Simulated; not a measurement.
# Phonons of ZrS₂

ZrS₂ (space group P3̄m1, No. 164), with a = 3.595 Å and c = 5.653 Å. The phonons were computed with LDA by density-functional perturbation theory on 3 × 3 × 2 wavevectors (a plane-wave cutoff of 420 eV and 12 × 12 × 6 k-points), at the computed lattice constants. The density of states beside it is slightly smoothed.

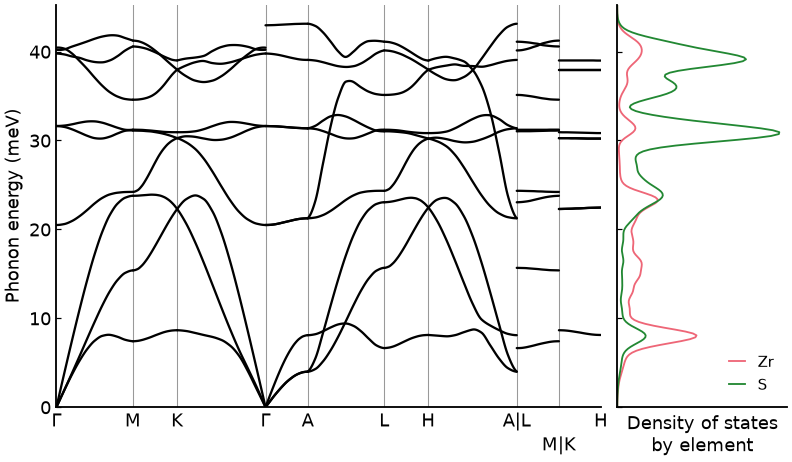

## Exercises

1. How many atoms does the primitive cell hold, judging by the number of branches?
2. Which of the acoustic branches coincide along a line from Γ?
3. What do the slopes of the acoustic branches at Γ tell?
4. What is the highest frequency on the path, in meV and in cm⁻¹?

## Answers

1. Three: there are 9 branches, three for each atom.
2. Along Γ–A, for example, the two lowest branches coincide: they are the transverse acoustic pair, which reaches 4.0 meV at A.
3. The slopes of the acoustic branches next to Γ give speeds of sound towards M of 2.8 km/s for the two transverse waves and 5.6 km/s for the longitudinal one.
4. 43.1 meV, which is 348 cm⁻¹.

In the lowest 30 % of the frequency range Zr has 72 % of the density of states, in the highest quarter S has 83 %. The LO–TO splitting is included. It puts the highest mode at Γ, approached from A, at 43.0 meV; without it all modes there would lie at 40.4 meV or below. The splitting depends on the direction from which Γ is reached, so some branches jump there.

Run time: 15 s on 1 × NVIDIA GB200 (shared by up to 2 runs) with 18 threads of Arm Neoverse V2, shared host (DFPT phonons, LDA, ZrS2, 3 atoms, k-mesh 12×12×6, cutoff 420 eV, q-mesh 3×3×2).
